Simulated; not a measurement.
# Angle-resolved view of bilayer CdCl2, part 3 of 4

Wanted: the bands by layer, the work function or ionisation potential, and valence spectra of bilayer CdCl2. Spin–orbit coupling is left out of the bands unless a step names it.

DFT, LDA, plane-wave PAW, default files, scalar-relativistic.

So far, gap on the k-mesh (eV): step 2 (the crystal that the slab is cut from) 2.71.

### 4. Layer-resolved bands, DOS and potential

The main run: bands along the zone's path, each state's share in the top and middle regions, the DOS and the planar potential.

Contents of input.yaml:

```yaml
crystal:
  lattice:
    - [4.07707569, 0.0, 0.0]
    - [0.0, 4.07707569, 0.0]
    - [0.0, 0.0, 23.2214129811]
  atoms:
    - { symbol: Cl, position: [0.5, 0.0, 0.6505389656] }
    - { symbol: Cd, position: [0.5, 0.5, 0.5922945427] }
    - { symbol: Cl, position: [0.0, 0.5, 0.5349208088] }
    - { symbol: Cl, position: [0.5, 0.0, 0.4650791912] }
    - { symbol: Cd, position: [0.5, 0.5, 0.4077054573] }
    - { symbol: Cl, position: [0.0, 0.5, 0.3494610344] }
kpoints:
  mp_grid: { grid: [6, 6, 1] }
scf:
  occupations: { method: fermi_dirac, width: 0.02 }
  n_extra_bands: 11
hamiltonian:
  xc: lda
  pseudopotentials: { kind: paw }
output:
  forces: true
  write_potential: true
  volumetric_format: []
  efg: { contact_densities: true }
  dos:
    projected: true
    de: 0.05
    e_range: [-30, 12]
    method: { smearing: { sigma: 0.12, scheme: gaussian } }
  eigenstates:
    kpoints:
      - [0.5, 0.5, 0.0]
      - [0.475, 0.475, 0.0]
      - [0.45, 0.45, 0.0]
      - [0.425, 0.425, 0.0]
      - [0.4, 0.4, 0.0]
      - [0.375, 0.375, 0.0]
      # [... 40 more points ...]
      - [0.5, 0.42857143, 0.0]
      - [0.5, 0.46428571, 0.0]
    e_range: [-8.0, 6.0]
    unfold:
      supercell_matrix: [[1, 0, 0], [0, 1, 0], [0, 0, 1]]
      layers:
        axis: 3
        edges: [0.177206, 0.436392, 0.436492, 0.563508, 0.563608, 0.822793]
```

Started as:

```
dft run input.yaml --threads 4 --pin off --max-ram 8192MiB --backend cpu --events-out ev --progress --plain --runs-dir out
```

Numbers of over 12 decimals in the logs are rounded to 6 here.

Log:

```text
[...]
Crystal: 6 atoms, lattice volume = 385.999 Å³
Basis set: ecut = 420 eV, 7557 PW (Γ)
Bands: 45, of which v1, the nominal top of the filled ones, is band 34 counted from 1 (33 counted from 0)
Symmetry: 8 space group operations
[...]
k-points: 10 of 36
[...]
SCF iter   1: F=—  HF=-20417.595503 eV  |F-HF|=—  |Δ(HF+E_count)|=         —  Δρ=4.88e-3  dr2=8.20e-2  ethr=1.77e-3  ⟨swp⟩=11.0  Hψ=2427  notcnv=0  defer=6
[...]
SCF iter   7: F=-20417.566915 eV  HF=-20417.566915 eV  |F-HF|=3.98e-8  |Δ(HF+E_count)|=   6.45e-8  Δρ=4.88e-6  dr2=9.47e-8  ethr=1.47e-10  ⟨swp⟩=19.4  Hψ=3753  notcnv=0
SCF 1 converged in 7 iterations: F = -20417.566915 eV  dr2 = 9.47e-8
[...]
SCF converged after 7 iterations
Free energy (F): -20417.566915 eV
[...]
Internal energy: -20417.566915 eV  (E = F + TS)
E sigma→0 (E₀):  -20417.566915 eV
Fermi energy:    -1.809985 eV
[...]
--- Forces (eV/Å), atoms counted from 1 ---
  atom   1  Cl     0.00000000     0.00000000     0.07282164
  atom   2  Cd    -0.00000000     0.00000000     0.07247205
  atom   3  Cl     0.00000000     0.00000000     0.02621626
  atom   4  Cl     0.00000000     0.00000000    -0.02621626
  atom   5  Cd     0.00000000     0.00000000    -0.07247205
  atom   6  Cl     0.00000000     0.00000000    -0.07282164
  max |Σ_I F_I| component: 2.78e-17 eV/Å
[...]
atom   1  Cl V_zz =   +13.081562   η = 0.9363   by run symmetry: allowed
            electrostatic potential = -1767.636580 V   contact ρ = 23906.097406 e/Å³
  atom   2  Cd V_zz =    +4.193059   η = 0.0418   by run symmetry: allowed
            electrostatic potential = -7694.343461 V   contact ρ = 1031697.286666 e/Å³
  atom   3  Cl V_zz =   -14.076478   η = 0.7749   by run symmetry: allowed
            electrostatic potential = -1767.586530 V   contact ρ = 23906.603164 e/Å³
  atom   4  Cl V_zz =   -14.076478   η = 0.7749   by run symmetry: allowed
            electrostatic potential = -1767.586530 V   contact ρ = 23906.603164 e/Å³
  atom   5  Cd V_zz =    +4.193059   η = 0.0418   by run symmetry: allowed
            electrostatic potential = -7694.343461 V   contact ρ = 1031697.286666 e/Å³
  atom   6  Cl V_zz =   +13.081562   η = 0.9363   by run symmetry: allowed
            electrostatic potential = -1767.636580 V   contact ρ = 23906.097406 e/Å³
--- Band table (eV; the first three rows and the last of 10) ---
  k-point 0: bands = [... 30 lower, -3.7700, -3.6884, -3.3081, -3.3081, -0.3267, 0.7655, 2.3061, 2.9080, ... 7 higher]
  k-point 1: bands = [... 30 lower, -3.7532, -3.6452, -3.4635, -3.3855, 0.2160, 1.0086, 2.6996, 3.1679, ... 7 higher]
  k-point 2: bands = [... 30 lower, -3.7981, -3.7322, -3.5828, -3.5433, 0.9764, 1.1391, 3.4831, 3.9128, ... 7 higher]
  k-point 9: bands = [... 30 lower, -4.5800, -4.3550, -4.3153, -3.4364, 2.7261, 2.8354, 2.9762, 2.9762, ... 7 higher]
```

It took 16 s on 4 threads of Intel Xeon at 2.60GHz (Ice Lake), shared host; peak memory 1.1 GiB; 62 s of CPU time.

This step gave:

```
free energy                                    : -20417.5669 eV
share of occupied states in no projected shell : 0.0078 of the occupied states in the window
```

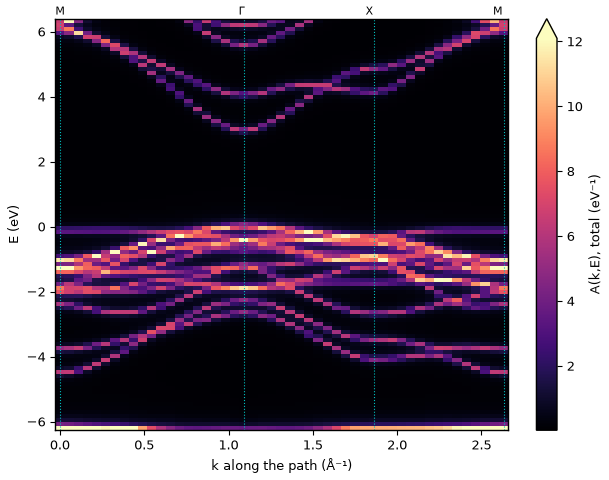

A(k,E), total over k along the path and E. Zero: valence-band maximum.

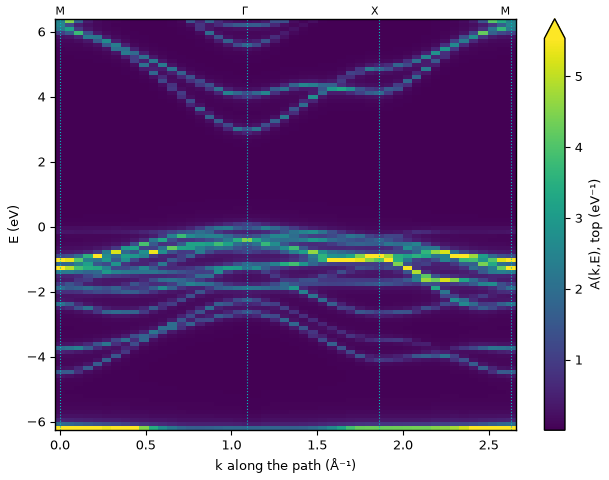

A(k,E), top over k along the path and E. Zero: valence-band maximum.

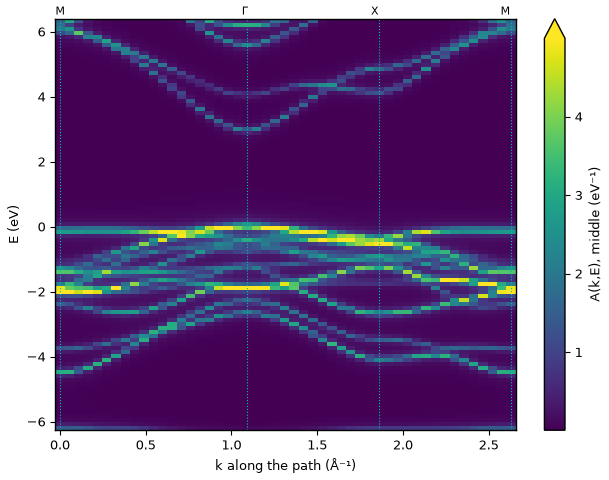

A(k,E), middle over k along the path and E. Zero: valence-band maximum.

Peaks of A(k,E) at the labelled points: for each region the eleven nearest the zero at most, each over 6 % of that point's highest, and the highest may be left out; weight and spread sum the levels within three half widths or 0.3 eV, so near peaks share levels. Peaks of the spectral function, the first 40 of 96 rows:

| point | weight on | E (eV) | A (1/eV) | weight near the peak | rms spread of levels (eV) |
| --- | --- | --- | --- | --- | --- |
| M | total | -4.48 | 6.229 | 1 | 0 |
| M | total | -3.76 | 6.323 | 1 | 0 |
| M | total | -2.42 | 6.419 | 1 | 0 |
| M | total | -2.02 | 7.599 | 3 | 0.08 |
| M | total | -1.86 | 13.47 | 3 | 0.08 |
| M | total | -1.4 | 8.428 | 3 | 0.06 |
| M | total | -1.28 | 13.87 | 5 | 0.149 |
| M | total | -1.02 | 11.65 | 4 | 0.123 |
| M | total | -0.12 | 6.359 | 1 | 0 |
| M | total | 6.04 | 8.007 | 4 | 0.105 |
| M | total | 6.14 | 8.829 | 4 | 0.105 |
| M | top | -6.18 | 7.456 | 2.683 | 0.095 |
| M | top | -4.48 | 1.55 | 0.247 | 0 |
| M | top | -3.76 | 2.399 | 0.38 | 0 |
| M | top | -2.42 | 2.361 | 0.375 | 0 |
| M | top | -1.86 | 3.091 | 0.529 | 0.055 |
| M | top | -1.28 | 5.66 | 2.061 | 0.142 |
| M | top | -1.02 | 5.626 | 1.823 | 0.123 |
| M | top | -0.12 | 0.521 | 0.077 | 0 |
| M | top | 6.04 | 2.569 | 1.43 | 0.102 |
| M | top | 6.14 | 3.217 | 1.43 | 0.102 |
| M | top | 6.28 | 5.068 | 1.43 | 0.102 |
| M | middle | -6.18 | 1.434 | 0.63 | 0.1 |
| M | middle | -4.48 | 3.126 | 0.505 | 0 |
| M | middle | -3.76 | 1.522 | 0.239 | 0 |
| M | middle | -2.4 | 1.701 | 0.25 | 0 |
| M | middle | -2.02 | 6.124 | 1.94 | 0.085 |
| M | middle | -1.86 | 7.277 | 1.94 | 0.085 |
| M | middle | -1.4 | 3.718 | 0.84 | 0.061 |
| M | middle | -1.28 | 2.547 | 0.878 | 0.089 |
| M | middle | -0.12 | 5.313 | 0.845 | 0 |
| M | middle | 6.04 | 2.864 | 1.139 | 0.11 |
| M | middle | 6.14 | 2.39 | 1.139 | 0.11 |
| Γ | total | -2.66 | 6.526 | 1 | 0 |
| Γ | total | -2.3 | 6.702 | 1 | 0 |
| Γ | total | -1.88 | 12.96 | 2 | 0 |
| Γ | total | -1.22 | 12.87 | 2 | 0 |
| Γ | total | -0.74 | 6.976 | 3 | 0.129 |
| Γ | total | -0.46 | 14.91 | 4 | 0.134 |
| Γ | total | 0 | 13.04 | 2 | 0 |

The DOS has structure finer than the step of the table below, so its rows give means over 2 eV, whole bins alone (the curve runs from -15.7 to 8.77 eV). Peaks (eV: height): total -13.2: 20.3, -6.8: 21.8, -6.3: 35.9, -1.7: 11.8; Cl 3p -3.6: 3.33, -2.4: 4.34, -1.7: 10.7, -0.8: 10.5; Cd 4d -6.3: 34.4; Cd 5s -3.6: 1.10, 4.3: 1.33, 4.8: 3.00, 5.6: 1.10; Cd 5p* 7.2: 4.91, 7.7: 11.0, 8.1: 6.05, 8.7: 7.92.

* holds the states left over by the projection beside any projected weight of its own. The DOS by E, zero at the valence-band maximum; means over each step; values in states/eV/cell:

| E (eV) | total | Cl 3p | Cd 4d | Cd 5s | Cd 5p* | Cl 3s |
| --- | --- | --- | --- | --- | --- | --- |
| -14 | 3.95 | 0.0197 | 0.108 | 0.158 | 0.00154 | 3.65 |
| -12 | 0.0536 | 3.3e-4 | 0.00202 | 4.2e-4 | 2.3e-5 | 0.0507 |
| -10 | 0 | 0 | 0 | 0 | 0 | 0 |
| -8 | 0.160 | 0.0165 | 0.143 | 2.4e-4 | 3.2e-4 | 6.6e-5 |
| -6 | 9.84 | 0.511 | 9.19 | 0.0273 | 0.0144 | 0.100 |
| -4 | 1.62 | 1.10 | 0.0823 | 0.363 | 0.0210 | 0.0506 |
| -2 | 5.43 | 4.89 | 0.255 | 0.107 | 0.134 | 0.0380 |
| 0 | 4.95 | 4.69 | 0.204 | 0.00967 | 0.0410 | 0.00615 |
| 2 | 0.0156 | 0.00298 | 5.9e-5 | 0.0101 | 5.2e-4 | 0.00202 |
| 4 | 1.34 | 0.335 | 0.00202 | 0.812 | 0.116 | 0.0765 |
| 6 | 1.63 | 0.203 | 0.00161 | 0.404 | 1.00 | 0.0148 |

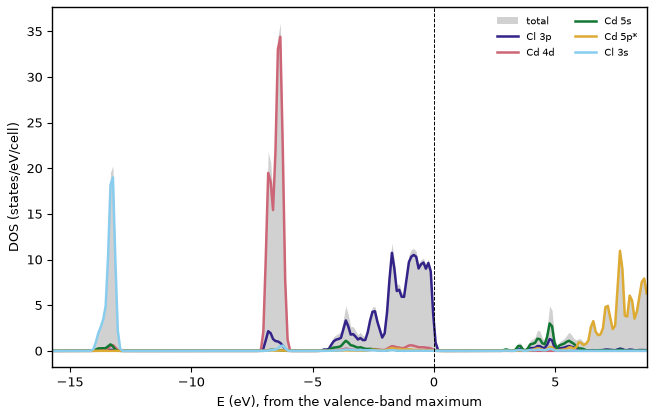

DOS, plotted against E.

This run's widths, added to any smearing of the DOS itself: Gaussian 0.2 eV, Lorentzian 0.2 eV plus 0.08 an eV of depth. Intensity against binding energy, zero at the valence-band maximum; values in % of the maximum within 13 eV:

| binding energy (eV) | 21.2 eV | 40.8 eV | 1486.7 eV | 2984.3 eV | 9251.7 eV |
| --- | --- | --- | --- | --- | --- |
| 0 | 44.6 | 2.36 | 6.36 | 5.48 | 5.65 |
| 2 | 45.4 | 3.39 | 7.52 | 6.92 | 9.18 |
| 4 | 13.5 | 3.78 | 5.57 | 6.20 | 13.7 |
| 6 | 12.2 | 55.3 | 55.4 | 55.6 | 56.5 |
| 8 | 2.24 | 7.98 | 8.21 | 8.38 | 9.42 |
| 10 | 0.508 | 1.61 | 2.13 | 2.60 | 5.35 |
| 12 | - | 1.59 | 4.37 | 6.91 | 21.7 |
| 14 | - | 2.75 | 10.2 | 17.0 | 56.3 |

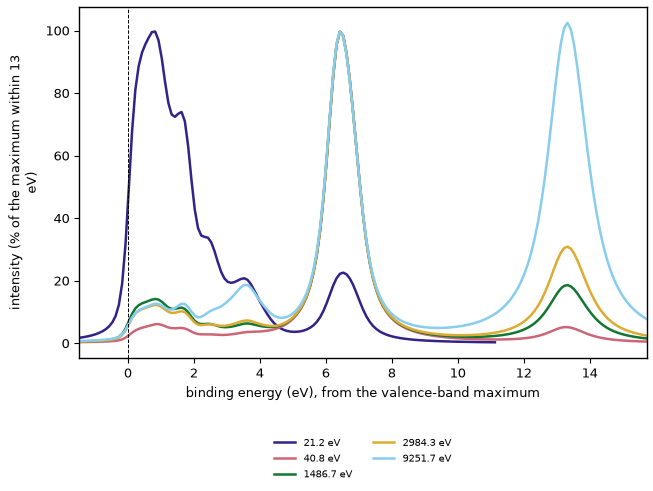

Intensity, plotted against binding energy.

Maxima picked by a test of local sharpness, so broad peaks and shoulders can be missing; peaks within 0.45 eV of a curve's cut are left out. Valence peaks, by row:

| photon energy (eV) | binding energy (eV) | height (% of the maximum within 13 eV) | main shell | its share (%) |
| --- | --- | --- | --- | --- |
| 21.2 | 6.502 | 22.63 | Cd 4d | 65.9 |
| 21.2 | 3.502 | 20.81 | Cl 3p | 97.72 |
| 21.2 | 1.602 | 74.13 | Cl 3p | 99.12 |
| 21.2 | 0.8019 | 100 | Cl 3p | 99.32 |
| 40.8 | 13.3 | 5.198 | Cl 3s | 76.56 |
| 40.8 | 6.452 | 100 | Cd 4d | 99.67 |
| 40.8 | 0.9019 | 6.162 | Cd 4d | 68.45 |
| 1487 | 13.3 | 18.64 | Cl 3s | 92.43 |
| 1487 | 6.452 | 100 | Cd 4d | 98.31 |
| 1487 | 3.602 | 6.371 | Cd 4d | 47.48 |
| 1487 | 1.602 | 11.41 | Cl 3p | 65.44 |
| 1487 | 0.8519 | 14.19 | Cl 3p | 69.3 |
| 2984 | 13.3 | 30.93 | Cl 3s | 94.62 |
| 2984 | 6.452 | 100 | Cd 4d | 97.77 |
| 2984 | 3.602 | 7.325 | Cd 4d | 41.07 |
| 2984 | 1.652 | 10.26 | Cl 3p | 57.26 |
| 2984 | 0.8519 | 12.28 | Cl 3p | 62.98 |
| 9252 | 13.3 | 102.5 | Cl 3s | 96.02 |
| 9252 | 6.452 | 100 | Cd 4d | 93.5 |
| 9252 | 3.602 | 18.78 | Cd 5s | 61.68 |
| 9252 | 1.652 | 12.74 | Cl 3p | 41.41 |
| 9252 | 0.8519 | 12.7 | Cl 3p | 54.56 |

The planar mean, electrostatic potential oscillates, so the rows of the table below give means over windows of 1 Å about each position, cut where the curve ends. Its maxima inside the range that stand out by 2 % of the span (Å: eV): 8.9: 0.189, 10.0: 0.0918, 11.6: 4.16, 13.2: 0.0918, 14.4: 0.189. Its minima: 8.3: -0.757, 9.4: -0.654, 10.7: -0.779, 12.5: -0.779, 13.8: -0.654, 14.9: -0.757.

From the valence-band maximum. The planar mean, electrostatic potential by z; means over each step:

| z (Å) | planar mean, electrostatic potential (eV) |
| --- | --- |
| 0 | 7.80 |
| 1 | 7.80 |
| 2 | 7.80 |
| 3 | 7.80 |
| 4 | 7.80 |
| 5 | 7.80 |
| 6 | 7.76 |
| 7 | 6.71 |
| 8 | 0.589 |
| 9 | -0.191 |
| 10 | -0.279 |
| 11 | 0.712 |
| 12 | 1.74 |
| 13 | -0.326 |
| 14 | -0.253 |
| 15 | -0.130 |
| 16 | 5.69 |
| 17 | 7.72 |
| 18 | 7.79 |
| 19 | 7.80 |
| 20 | 7.80 |
| 21 | 7.80 |
| 22 | 7.80 |
| 23 | 7.80 |

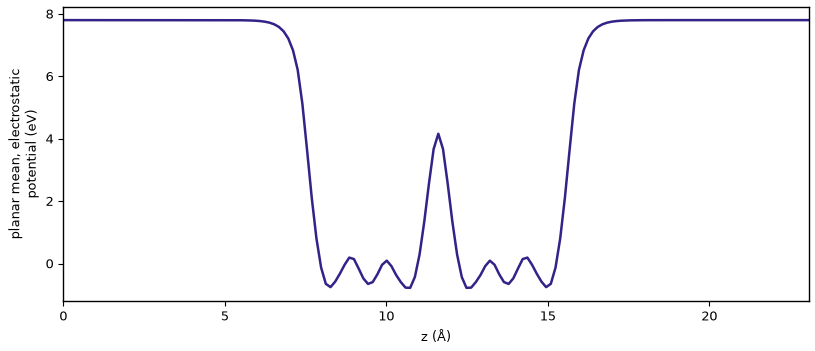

Planar mean, electrostatic potential against z.

The intensity has structure finer than the step of the table below, so its rows give means over 2 eV, whole bins alone (the curve runs from -15.7 to 1.47 eV). Peaks (eV: height): Cl K-beta -0.7: 99.9; Cl K-beta, E along x -0.6: 97.4; Cl K-beta, E along y -0.6: 97.4; Cl K-beta, E along z -0.8: 109; Cl L2,3 -13.3: 99.9.

Shapes are the site's partial DOS without matrix elements, which overweights lines from ligand s bands. Intensity against emission energy less the core level's binding energy, zero at the valence-band maximum; means over each step; values in % of the unpolarised maximum:

| emission energy less the core level's binding energy (eV) | Cl K-beta | Cl K-beta, E along x | Cl K-beta, E along y | Cl K-beta, E along z | Cl L2,3 |
| --- | --- | --- | --- | --- | --- |
| -14 | 0.417 | 0.358 | 0.358 | 0.535 | 55.6 |
| -12 | 0.516 | 0.485 | 0.485 | 0.578 | 27.2 |
| -10 | 0.811 | 0.846 | 0.846 | 0.742 | 3.65 |
| -8 | 2.93 | 3.33 | 3.33 | 2.13 | 1.66 |
| -6 | 6.61 | 7.01 | 7.01 | 5.80 | 2.90 |
| -4 | 17.5 | 18.2 | 18.2 | 15.9 | 1.78 |
| -2 | 61.5 | 58.5 | 58.5 | 67.4 | 1.39 |
| 0 | 56.7 | 58.3 | 58.3 | 53.7 | 0.423 |

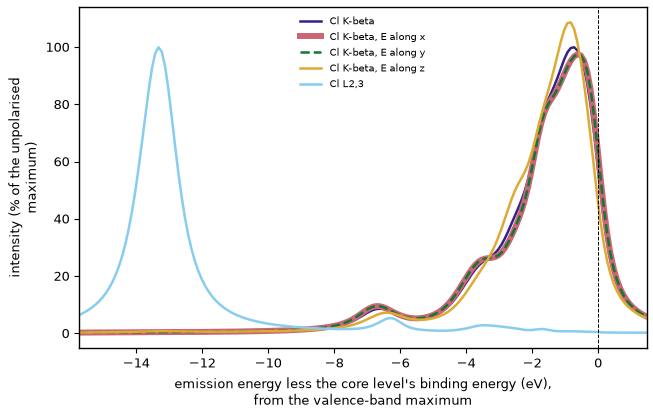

Intensity, plotted against emission energy less the core level's binding energy.

Shapes are the site's partial DOS without matrix elements, which overweights lines from ligand s bands. Emission peaks, by row:

| line | energy (eV) | height (%) |
| --- | --- | --- |
| Cl K-beta | -6.602 | 8.566 |
| Cl K-beta | -0.7519 | 100 |
| Cl K-beta, E along x | -6.702 | 9.511 |
| Cl K-beta, E along x | -0.6019 | 97.5 |
| Cl K-beta, E along y | -6.702 | 9.511 |
| Cl K-beta, E along y | -0.6019 | 97.5 |
| Cl K-beta, E along z | -6.402 | 7.216 |
| Cl K-beta, E along z | -0.8519 | 108.8 |
| Cl L2,3 | -13.3 | 100 |
| Cl L2,3 | -6.302 | 5.332 |

The spectra weight each projected shell by its atomic cross section (Dirac–Hartree–Slater) and angular factor, for linear light with the analyser at 0° from the polarisation. Broadening, on top of any smearing of the DOS itself: a Gaussian of 0.2 eV and a Lorentzian of 0.2 eV plus 0.08 times the binding energy (full widths), Fermi edge at 300 K. Each atom is damped by exp[−depth/(λ cos θ)], θ = 60° from the normal, λ from the universal curve. Curves are cut 10 eV under the photon energy, above any shell that the free atom's threshold puts out of reach, or at the lower edge of the window: 11.2 eV at 21.2 eV, 15.8 eV at 40.8 eV, 15.8 eV at 1486.7 eV, 15.8 eV at 2984.3 eV and 15.8 eV at 9251.7 eV. A star in tables and legends marks shells that hold the states left over by the projection (0.8 % of the filled ones), a stand-in for orbitals that the files don't project on. Dipole terms alone, which is rough above 3 keV; no background, satellites or final-state effects.

How the area divides among the shells (%):

| shell | 21.2 eV | 40.8 eV | 1486.7 eV | 2984.3 eV | 9251.7 eV |
| --- | --- | --- | --- | --- | --- |
| Cl 3s | 0.0 | 5.1 | 17.4 | 26.8 | 53.1 |
| Cl 3p | 91.1 | 2.6 | 11.3 | 8.0 | 4.2 |
| Cd 5s | 0.0 | 0.1 | 0.9 | 1.8 | 6.8 |
| Cd 4d | 8.8 | 92.2 | 70.4 | 63.2 | 35.6 |

Regions along c: top from 13.1 to 19.1 Å, middle from 10.1 to 13.1 Å.

States with weight above 0.08 nearest the zero at M of the zone, within the window kept, -6.5 to 6.4 eV (levels that the program groups as degenerate share a row):

| E (eV) | weight, total | weight, top | weight, middle |
| --- | --- | --- | --- |
| -4.49 | 1.00 | 0.25 | 0.51 |
| -3.77 | 1.00 | 0.38 | 0.24 |
| -2.41 | 1.00 | 0.38 | 0.25 |
| -2.03 | 1.00 | 0.06 | 0.88 |
| -1.86 | 2.00 | 0.47 | 1.06 |
| -1.40 | 1.00 | 0.24 | 0.53 |
| -1.27 | 2.00 | 0.84 | 0.32 |
| -1.05 | 1.00 | 0.49 | 0.02 |
| -1.01 | 1.00 | 0.49 | 0.02 |
| -0.13 | 1.00 | 0.08 | 0.84 |

States with weight above 0.08 nearest the zero at Γ of the zone, within the window kept, -6.5 to 6.4 eV (levels that the program groups as degenerate share a row):

| E (eV) | weight, total | weight, top | weight, middle |
| --- | --- | --- | --- |
| -2.67 | 1.00 | 0.29 | 0.42 |
| -2.30 | 1.00 | 0.33 | 0.34 |
| -1.88 | 2.00 | 0.37 | 1.25 |
| -1.23 | 2.00 | 0.77 | 0.47 |
| -0.73 | 1.00 | 0.32 | 0.35 |
| -0.46 | 2.00 | 0.76 | 0.47 |
| -0.38 | 1.00 | 0.36 | 0.29 |
| 0.00 | 2.00 | 0.42 | 1.17 |
| 2.98 | 1.00 | 0.33 | 0.34 |
| 4.07 | 1.00 | 0.42 | 0.16 |

States with weight above 0.08 nearest the zero at X of the zone, within the window kept, -6.5 to 6.4 eV (levels that the program groups as degenerate share a row):

| E (eV) | weight, total | weight, top | weight, middle |
| --- | --- | --- | --- |
| -2.67 | 1.00 | 0.24 | 0.56 |
| -1.73 | 1.00 | 0.43 | 0.18 |
| -1.25 | 1.00 | 0.16 | 0.65 |
| -1.00 | 1.00 | 0.39 | 0.21 |
| -0.97 | 1.00 | 0.81 | 0.14 |
| -0.92 | 1.00 | 0.51 | 0.28 |
| -0.51 | 1.00 | 0.10 | 0.90 |
| -0.49 | 1.00 | 0.34 | 0.45 |
| -0.36 | 1.00 | 0.26 | 0.61 |
| -0.34 | 1.00 | 0.00 | 0.00 |

The largest force component on a free atom is 0.073 eV/Å. The relaxation held a dispersion term that this run leaves out, so the two needn't agree; the term doesn't enter the levels.

(Continued in part 4 of 4.)

[Logs are printed without paths, hosts, clocks, repeated set-up lines and the standing remarks that a program may print on its own settings, such as how far it seeks lower states.]

[Hosts, paths, dates, database ids (printed as entryN), source tags and the programs' standing remarks are cut or masked in the printed files.]

[Maps of the electrostatic potential energy from the program leave out the sawtooth potential of an applied field or a dipole correction, so their vacuum need not be flat; work functions include it.]
